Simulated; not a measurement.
# Run report: LiBH₄, band-structure calculation

System: LiBH₄ (24 atoms in the cell).
Method: DFT PBEsol, scalar-relativistic, plane waves, PAW, no spin polarisation.

The structure derives from a Materials Project entry. Figures and captions count atoms from 1; the log counts them from 0 in places.

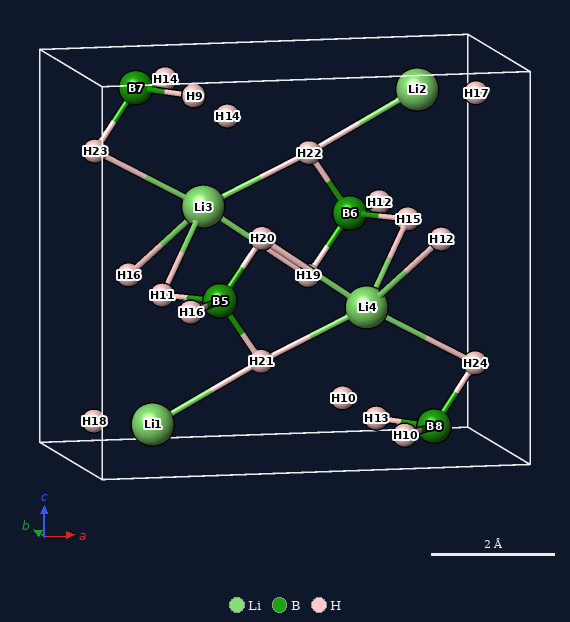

Fig. 1: The input geometry (ball-and-stick view of the cell of the calculation, seen slightly off an axis; atoms are numbered from 1 in the order of the input). An atom can appear more than once, as a periodic image.

Input
```yaml
crystal:
  lattice:
    - [7.1994346014, 0.0, 0.0]
    - [0.0, 4.2993718357, 0.0]
    - [0.0, 0.0, 6.490171042]
  atoms:
    - { symbol: Li, position: [0.1545931331, 0.25, 0.1106578124] }
    - { symbol: Li, position: [0.8454068669, 0.75, 0.8893421876] }
    - { symbol: Li, position: [0.3454068669, 0.75, 0.6106578124] }
    - { symbol: Li, position: [0.6545931331, 0.25, 0.3893421876] }
    - { symbol: B, position: [0.3120652678, 0.25, 0.4191198891] }
    - { symbol: B, position: [0.6879347322, 0.75, 0.5808801109] }
    - { symbol: B, position: [0.1879347322, 0.75, 0.9191198891] }
    - { symbol: B, position: [0.8120652678, 0.25, 0.0808801109] }
    - { symbol: H, position: [0.2897154262, 0.5206873882, 0.9162029338] }
    - { symbol: H, position: [0.7102845738, 0.0206873882, 0.0837970662] }
    - { symbol: H, position: [0.2102845738, 0.4793126118, 0.4162029338] }
    - { symbol: H, position: [0.7897154262, 0.9793126118, 0.5837970662] }
    - { symbol: H, position: [0.7102845738, 0.4793126118, 0.0837970662] }
    - { symbol: H, position: [0.2897154262, 0.9793126118, 0.9162029338] }
    - { symbol: H, position: [0.7897154262, 0.5206873882, 0.5837970662] }
    - { symbol: H, position: [0.2102845738, 0.0206873882, 0.4162029338] }
    - { symbol: H, position: [0.9098921283, 0.25, 0.9256563883] }
    - { symbol: H, position: [0.0901078717, 0.75, 0.0743436117] }
    - { symbol: H, position: [0.5901078717, 0.75, 0.4256563883] }
    - { symbol: H, position: [0.4098921283, 0.25, 0.5743436117] }
    - { symbol: H, position: [0.4076789712, 0.25, 0.2615723794] }
    - { symbol: H, position: [0.5923210288, 0.75, 0.7384276206] }
    - { symbol: H, position: [0.0923210288, 0.75, 0.7615723794] }
    - { symbol: H, position: [0.9076789712, 0.25, 0.2384276206] }
basis:
  ecutwfc: 420
kpoints:
  mp_grid: { grid: [4, 6, 4] }
  band_path:
    path:
      - [[0.0, 0.0, 0.0], [0.5, 0.0, 0.0], [0.5, 0.5, 0.0], [0.0, 0.5, 0.0], [0.0, 0.0, 0.0], [0.0, 0.0, 0.5], [0.5, 0.0, 0.5], [0.5, 0.5, 0.5], [0.0, 0.5, 0.5], [0.0, 0.0, 0.5]]
      - [[0.5, 0.0, 0.0], [0.5, 0.0, 0.5]]
      - [[0.0, 0.5, 0.0], [0.0, 0.5, 0.5]]
      - [[0.5, 0.5, 0.0], [0.5, 0.5, 0.5]]
    npoints: 10
hamiltonian:
  xc: pbesol
scf:
  occupations: { method: gaussian, width: 0.02 }
  n_extra_bands: 60
output:
  forces: true
  stress: true
  eigenvalues: true
  populations: true
  dos: { projected: true, de: 0.02, nscf_kmesh: { grid: [6, 9, 6] } }
  bader: false
  write_density: true
  write_potential: true
  elf: true
  volumetric_format: npy
```

Hardware: 8 threads of Intel Xeon @ 2.50GHz (Skylake/Cascade Lake), 189 GiB of memory available, shared host.

Launched with:
```bash
dft run input.yaml --threads 8 --pin off --max-ram 22528MiB --backend cpu --events-out ev --progress --plain --runs-dir out
```

Output
```
scf.n_extra_bands = 60 over 20 filled bands (N_el = 40.0): the run solves 80 bands
Engine: dft, x86_64-unknown-linux-gnu
Pseudopotentials: kind: paw
Pseudopotential: Li, paw, valence charge 3, recommended cutoff 420 eV (normal), Li.paw
Pseudopotential: B, paw, valence charge 3, recommended cutoff 420 eV (normal), B.paw
Pseudopotential: H, paw, valence charge 1, recommended cutoff 420 eV (normal), H.paw
Functional definition: PBEsol
  exchange = pbesol_x
  correlation = pbesol_c
Crystal: 24 atoms, lattice volume = 200.891 Å³
Basis set: ecut = 420 eV, 3883 PW (Γ), exchange–correlation on 100×60×90 points (8 copies of the dense FFT grid, shifted against one another)
Bands: 80, of which v1, the nominal top of the filled ones, is band 20 counted from 1 (19 counted from 0)
Symmetry: 8 space group operations
Space group: Pnma (ITA 62), of the structure as read, at distance tolerance 5.9e-5 Å
k-points: 36 of 96
Non-local potential: Li, projectors of the file, l = 0: 3, l = 1: 2, l = 2: 1
Non-local potential: B, projectors of the file, l = 0: 2, l = 1: 2, l = 2: 1
Non-local potential: H, projectors of the file, l = 0: 2, l = 1: 1
PAW form: soft (Blöchl's): semilocal exchange-correlation on the pseudo side does not see the compensation charge
PAW frozen core: B, regenerated for the run's functional, and the local potential with it (the file was generated under x = pbe(κ = 0.804, μ = 0.2195149727645171), c = pbe(β = 0.06672455060314922))
PAW one-centre angular grid: Li, 110 points (default); XC on 64 Gauss nodes
PAW one-centre angular grid: B, 110 points (default); XC on 64 Gauss nodes
PAW one-centre angular grid: H, 110 points (default); XC on 64 Gauss nodes
Initial density: superposition of atomic densities (neutral atoms: chi_scale 0, normalization atom), corrected by the library's trained network
Initial wavefunctions: pseudopotential atomic-orbital guess
Functional: x = pbesol(κ = 0.804, μ = 0.12345679012345678), c = pbesol(β = 0.046)
SCF iter   1: F=—  HF=-1680.643488 eV  |F-HF|=—  |Δ(HF+E_count)|=         —  Δρ=6.77e-3  dr2=6.72e-2  ethr=1.77e-3  ⟨swp⟩=6.1  Hψ=13471  notcnv=0  defer=782
preconditioner: auto → Resta (q_TF=auto, 2.085 Å⁻¹)  ε∞=1.7  [insulator: Δε(μ)=6.659 eV  Ē_g=18.348 eV  σ=0.020 eV  W_gap=1.00  n_scr=34 (ndim 8)  ℏωp=14.8 eV  f_vac=0.056  D(μ)=0.00/eV (n_scr^D=0)  ε∞_Penn≈1.7]
SCF iter   2: F=—  HF=-1680.627631 eV  |F-HF|=—  |Δ(HF+E_count)|=   1.59e-2  Δρ=2.99e-3  dr2=1.42e-2  ethr=1.68e-4  ⟨swp⟩=2.0  Hψ=3462  notcnv=0  defer=1760
SCF iter   3: F=—  HF=-1680.626665 eV  |F-HF|=—  |Δ(HF+E_count)|=   9.66e-4  Δρ=2.71e-4  dr2=1.40e-4  ethr=3.55e-5  ⟨swp⟩=2.0  Hψ=1560  notcnv=0  defer=1956
SCF iter   4: F=—  HF=-1680.626966 eV  |F-HF|=—  |Δ(HF+E_count)|=   3.01e-4  Δρ=8.62e-5  dr2=3.01e-5  ethr=3.49e-7  ⟨swp⟩=2.0  Hψ=1676  notcnv=0  defer=1956
SCF iter   5: F=—  HF=-1680.627004 eV  |F-HF|=—  |Δ(HF+E_count)|=   3.86e-5  Δρ=1.84e-5  dr2=1.04e-6  ethr=7.53e-8  ⟨swp⟩=2.0  Hψ=1500  notcnv=0  defer=1956
SCF iter   6: F=-1680.627009 eV  HF=-1680.627009 eV  |F-HF|=1.11e-7  |Δ(HF+E_count)|=   4.42e-6  Δρ=3.83e-6  dr2=3.07e-8  ethr=2.50e-10  ⟨swp⟩=17.5  Hψ=21055  notcnv=0
SCF 1 converged in 6 iterations: F = -1680.627009 eV  dr2 = 3.07e-8
  greatest PAW one-centre occupation: 1.000 electrons in one spin orbital (limit 2), on the Li atom at site 3 (counted from 0), in its partial waves of l = 0
NSCF: frozen V_eff on 124 k-points
NSCF: frozen V_eff on 80 k-points
SCF converged after 6 iterations
Free energy (F): -1680.627009 eV
Harris-Foulkes:  -1680.627009 eV  (|F-HF|=1.11e-7)
Internal energy: -1680.627009 eV  (E = F + TS)
E sigma→0 (E₀):  -1680.627009 eV
Fermi energy:    1.034237 eV
--- Per-component energies (eV) ---
  E_band       = -509.684977
  E_kinetic    = 505.614285
  E_local      = -1208.109349  (includes V_loc(G=0)·N_el)
  E_nonlocal   = -61.856477
  E_hartree    = 357.971103
  E_xc         = -312.846313
  E_vxc        = -392.589756  (∫ρ·V_xc dr)
  E_paw        = -389.020076  (= ΣΔE_a)
  E_vpaw       = -68.665079  (= ΣTr[D̂ρ^β])
  E_aug_tail   = -0.020452  (compensation charges beyond the density's cutoff)
  E_ewald      = -572.418573
  E_core_change = 0.058844  (= ΣΔE_core)
  E_smearing   = -0.000000  (= −TS)
  E_closure    = -0.000000  (closes the sum)
  Σ components = -1680.627009   (vs F -1680.627009, Δ=0.00e0)
--- Forces (eV/Å), atoms counted from 1 ---
  atom   1  Li     0.00131105    -0.00000000    -0.00025555
  atom   2  Li    -0.00131105     0.00000000     0.00025555
  atom   3  Li    -0.00131105    -0.00000000    -0.00025555
  atom   4  Li     0.00131105     0.00000000     0.00025555
  atom   5  B      0.00405919    -0.00000000    -0.00083508
  atom   6  B     -0.00405919     0.00000000     0.00083508
  atom   7  B     -0.00405919     0.00000000    -0.00083508
  atom   8  B      0.00405919    -0.00000000     0.00083508
  atom   9  H     -0.00262739     0.00233277     0.00014276
  atom  10  H      0.00262739     0.00233277    -0.00014276
  atom  11  H      0.00262739    -0.00233277     0.00014276
  atom  12  H     -0.00262739    -0.00233277    -0.00014276
  atom  13  H      0.00262739    -0.00233277    -0.00014276
  atom  14  H     -0.00262739    -0.00233277     0.00014276
  atom  15  H     -0.00262739     0.00233277    -0.00014276
  atom  16  H      0.00262739     0.00233277     0.00014276
  atom  17  H     -0.00398318    -0.00000000     0.00309489
  atom  18  H      0.00398318     0.00000000    -0.00309489
  atom  19  H      0.00398318    -0.00000000     0.00309489
  atom  20  H     -0.00398318     0.00000000    -0.00309489
  atom  21  H     -0.00497541    -0.00000000     0.00381533
  atom  22  H      0.00497541     0.00000000    -0.00381533
  atom  23  H      0.00497541    -0.00000000     0.00381533
  atom  24  H     -0.00497541     0.00000000    -0.00381533
  max |Σ_I F_I| component: 1.30e-18 eV/Å
--- Stress (GPa, compression-positive) ---
        0.039479      -0.000000       0.000000
       -0.000000      -0.027103       0.000000
        0.000000       0.000000      -0.046386
  P = ⅓ Tr σ = -0.0113 GPa (-0.113 kbar)
--- Band table (eV; the first three rows and the last of 36) ---
  k-point 0: bands = ["-44.7277", "-44.7269", "-44.7252", "-44.7251", "-9.4749", "-8.5841", "-8.4811", "-8.0379", "-4.9528", "-4.3032", "-3.9895", "-3.7504", "-3.5475", "-3.3396", "-3.0086", "-2.8513", "-2.7441", "-2.5741", "-2.5607", "-2.3187", "4.5321", "4.5443", "4.6497", "4.9409", "5.2337", "6.4218", "6.4284", "6.5901", "6.8816", "7.3049", "7.4382", "7.6409", "7.8341", "8.2512", "8.3143", "8.6576", "8.7191", "9.5720", "9.5886", "9.6316", "10.6405", "10.7184", "10.9292", "11.7731", "11.8540", "12.7192", "12.9002", "12.9112", "13.4317", "13.5146", "14.0169", "14.4051", "14.5126", "14.7578", "15.2183", "15.5663", "16.0533", "16.2095", "16.3997", "17.0239", "17.1771", "17.2702", "17.5620", "17.8361", "17.8565", "17.9261", "18.2610", "18.2822", "18.9115", "19.1345", "19.3406", "19.9612", "20.2386", "21.2269", "21.8063", "21.9992", "22.1327", "22.5830", "22.9963", "23.1246"]
  k-point 1: bands = ["-44.7276", "-44.7270", "-44.7252", "-44.7251", "-9.3730", "-8.7588", "-8.4116", "-8.0859", "-5.0111", "-4.4004", "-3.9189", "-3.6165", "-3.2726", "-3.2440", "-2.9475", "-2.8529", "-2.7760", "-2.7304", "-2.7015", "-2.3947", "4.4622", "4.4823", "4.8869", "5.1932", "5.4616", "6.2789", "6.3807", "6.6240", "6.7435", "6.8918", "6.9145", "7.2936", "7.6616", "7.8621", "8.5308", "9.1102", "9.4595", "9.6921", "9.7147", "10.1638", "10.3390", "10.6981", "10.7847", "11.5084", "11.8208", "12.2355", "12.8653", "13.1392", "13.6358", "13.6536", "13.9651", "14.2163", "14.5796", "14.9062", "15.0839", "15.7091", "15.7746", "15.8303", "16.6988", "16.7073", "16.9614", "17.0641", "17.3143", "17.8872", "18.2041", "18.6168", "18.6939", "18.8771", "18.9070", "19.6181", "19.9330", "20.4502", "20.5906", "21.2866", "21.5166", "21.7925", "22.1310", "22.3885", "22.6162", "22.6418"]
  k-point 2: bands = ["-44.7273", "-44.7273", "-44.7251", "-44.7251", "-9.0977", "-9.0977", "-8.2423", "-8.2423", "-4.8445", "-4.8445", "-3.3537", "-3.3537", "-3.2409", "-3.2409", "-2.9931", "-2.9931", "-2.8758", "-2.8758", "-2.5877", "-2.5877", "4.4144", "4.4144", "5.5181", "5.5181", "5.9829", "5.9829", "6.0803", "6.0803", "6.1869", "6.1869", "7.1609", "7.1609", "8.3192", "8.3192", "8.3537", "8.3537", "9.7939", "9.7939", "10.1790", "10.1790", "10.6520", "10.6520", "10.8647", "10.8647", "11.7965", "11.7965", "12.9479", "12.9479", "13.7613", "13.7613", "14.4032", "14.4032", "14.9989", "14.9989", "15.0814", "15.0814", "15.3556", "15.3556", "16.8813", "16.8813", "17.4169", "17.4169", "17.6752", "17.6752", "18.1380", "18.1380", "18.5022", "18.5022", "20.2803", "20.2803", "20.3208", "20.3208", "20.6199", "20.6199", "22.1632", "22.1632", "22.2418", "22.2418", "22.9231", "22.9231"]
  k-point 35: bands = ["-44.7261", "-44.7261", "-44.7261", "-44.7261", "-8.4103", "-8.4103", "-8.4103", "-8.4103", "-4.7058", "-4.7058", "-4.7058", "-4.7058", "-3.2033", "-3.2033", "-3.2033", "-3.2033", "-2.9451", "-2.9451", "-2.9451", "-2.9451", "4.9328", "4.9328", "4.9328", "4.9328", "6.3502", "6.3502", "6.3502", "6.3502", "7.5268", "7.5268", "7.5268", "7.5268", "8.7911", "8.7911", "8.7911", "8.7911", "10.2995", "10.2995", "10.2995", "10.2995", "11.0430", "11.0430", "11.0430", "11.0430", "12.8677", "12.8677", "12.8677", "12.8677", "13.7033", "13.7033", "13.7033", "13.7033", "14.5421", "14.5421", "14.5421", "14.5421", "16.5826", "16.5826", "16.5826", "16.5826", "17.9080", "17.9080", "17.9080", "17.9080", "18.1074", "18.1074", "18.1074", "18.1074", "19.7326", "19.7326", "19.7326", "19.7326", "20.9736", "20.9736", "20.9736", "20.9736", "21.6582", "21.6582", "21.6582", "21.6582"]
--- Löwdin populations: 24 sites ---
  site symbol       q [e]
     0     Li      2.1344
     1     Li      2.1344
     2     Li      2.1344
     3     Li      2.1344
     4      B      3.8515
     5      B      3.8515
     6      B      3.8515
     7      B      3.8515
     8      H      0.9865
     9      H      0.9865
    10      H      0.9865
    11      H      0.9865
    12      H      0.9865
    13      H      0.9865
    14      H      0.9865
    15      H      0.9865
    16      H      0.9839
    17      H      0.9839
    18      H      0.9839
    19      H      0.9839
    20      H      1.0052
    21      H      1.0052
    22      H      1.0052
    23      H      1.0052
  spilling = 0.005190 (of n_electrons = 40.000000)
```

File populations.tsv
```
# site	symbol	l	j	q
# orbitals = lowdin
# n_electrons = 40.000000
# spilling = 0.005190
0	Li	0_1S	-	1.968675
0	Li	0_2S	-	0.165736
1	Li	0_1S	-	1.968675
1	Li	0_2S	-	0.165736
2	Li	0_1S	-	1.968675
2	Li	0_2S	-	0.165736
3	Li	0_1S	-	1.968675
3	Li	0_2S	-	0.165736
4	B	0_2S	-	0.811375
4	B	1_2P	-	3.040162
5	B	0_2S	-	0.811375
5	B	1_2P	-	3.040162
6	B	0_2S	-	0.811375
6	B	1_2P	-	3.040162
7	B	0_2S	-	0.811375
7	B	1_2P	-	3.040162
8	H	0_1S	-	0.986489
9	H	0_1S	-	0.986489
10	H	0_1S	-	0.986489
11	H	0_1S	-	0.986489
12	H	0_1S	-	0.986489
13	H	0_1S	-	0.986489
14	H	0_1S	-	0.986489
15	H	0_1S	-	0.986489
16	H	0_1S	-	0.983948
17	H	0_1S	-	0.983948
18	H	0_1S	-	0.983948
19	H	0_1S	-	0.983948
20	H	0_1S	-	1.005225
21	H	0_1S	-	1.005225
22	H	0_1S	-	1.005225
23	H	0_1S	-	1.005225
```

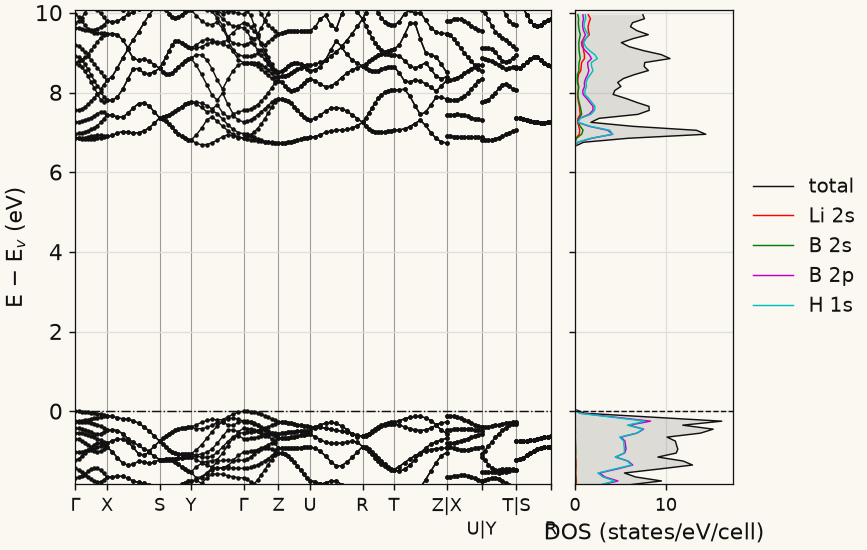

Fig. 2: Band structure along Γ–X–S–Y–Γ–Z–U–R–T–Z|X–U|Y–T|S–R and density of states (projected on Löwdin-orthogonalised atomic shells), with energies from the valence-band top. There is a gap of 6.69 eV on this path, indirect, from Γ to between Y and Γ.

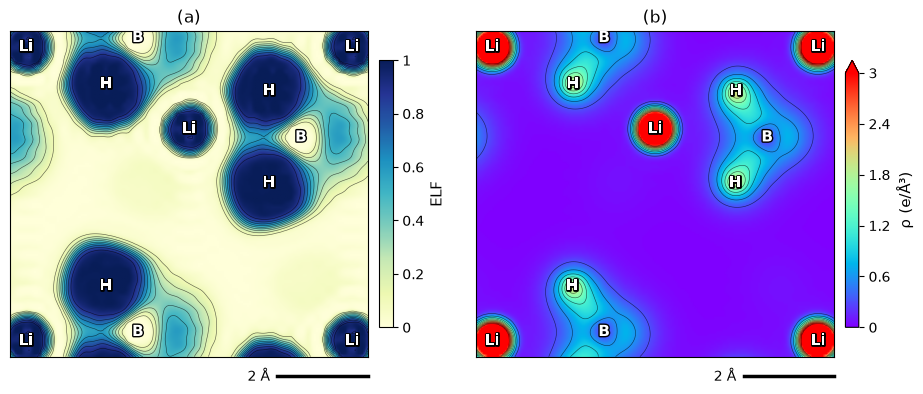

Fig. 3: (a) ELF; (b) valence charge density (pseudo) on the (010) plane of the conventional cell. The section cuts through Li, B and H sites. Li–H (1.96 Å): ρ is about 0.12 e/Å³ halfway; the ELF climbs to about 1 towards the hydrogen. Away from the nuclei the density in this plane falls to 0.004 e/Å³ at its lowest. The strong features right at Li lie inside the PAW spheres (semicore, d or f shells) and say nothing about bonding. In a PAW calculation such maps are meaningful between the atoms, not at the nuclei.

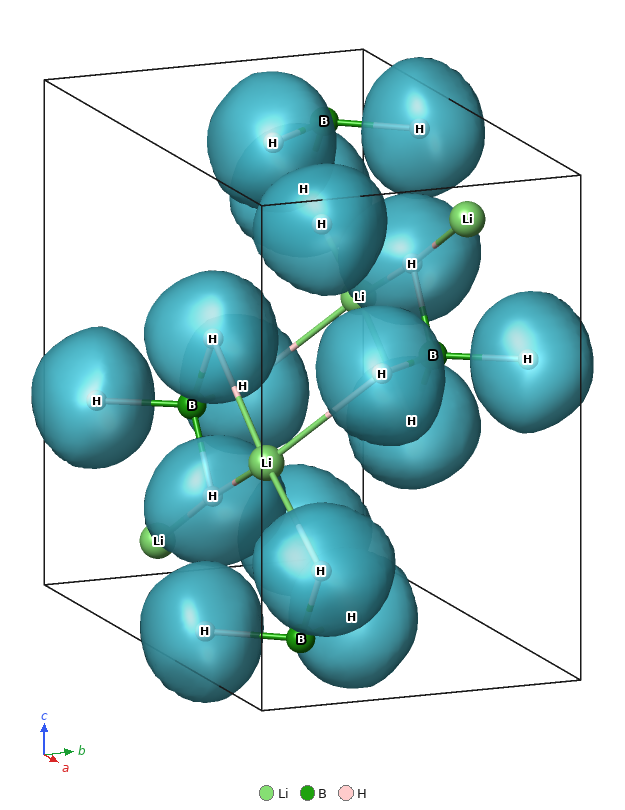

Fig. 4: Isosurface of the ELF at 0.75 (cyan), seen slightly off an axis. Core shells and regions of very low density are left out. Sticks mark near contacts. The outline is the cell set on symmetry axes. The ELF exceeds this value in 16 regions around hydrogen nuclei, counted in one cell of 24 atoms.  Values along the shortest contacts: B–H (1.23 Å): the ELF climbs to about 1 towards the hydrogen; a covalent bond by its length. Li–H (1.96 Å): the ELF climbs to about 1 towards the hydrogen.

Summary

| quantity | value |
| --- | --- |
| outcome | converged |
| space group (tolerance 0.01 Å) | Pnma (62) |
| electrons treated | 40 |
| free energy | −1680.6270 eV |
| Fermi energy | 1.034 eV |
| gap on the k-point mesh | 6.71 eV |
| gap on the band path | 6.69 eV |
| pressure | −0.01 GPa |
| largest force (length of the vector) | 0.006 eV/Å |
| wall time | 29 s (CPU time 3.6 min) |
| peak memory | 1.6 GiB |
